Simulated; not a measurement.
# The crystal structure of Hg₃S₂Cl₂

Hg₃S₂Cl₂, cubic, space group I2₁3 (No. 199); a = 9.203 Å. This is the relaxed structure, by PBE.

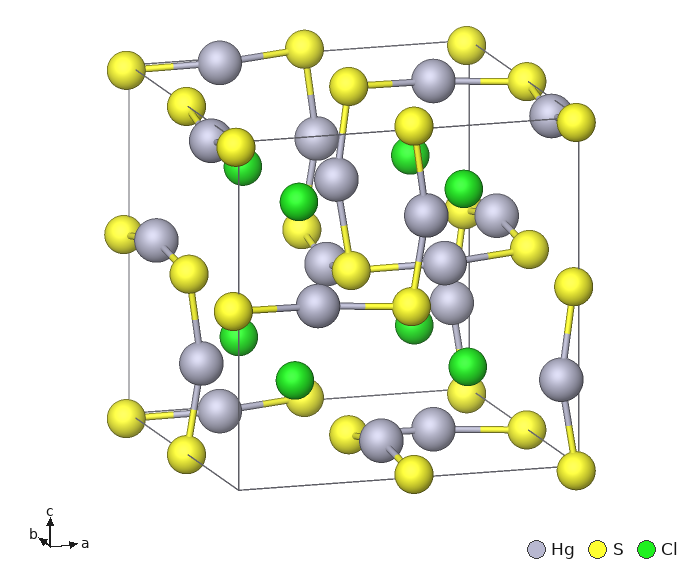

The frame is the conventional cell. Atoms beyond the cell are drawn where they complete the neighbours of those inside.

Around each Hg lie two S, 2.44 Å away. Each S is bound to three Hg.

The conventional cell holds 4 formula units in 779.4 Å³, which makes a density of 6.28 g/cm³. The run says nothing on whether this crystal structure is the stable one.

Cost of the run (cell relaxation, PBE, Hg3S2Cl2, 14 atoms, k-mesh 4×4×4, cutoff 420 eV): 59 s of wall time on 4 threads of Arm Neoverse V1, shared host.
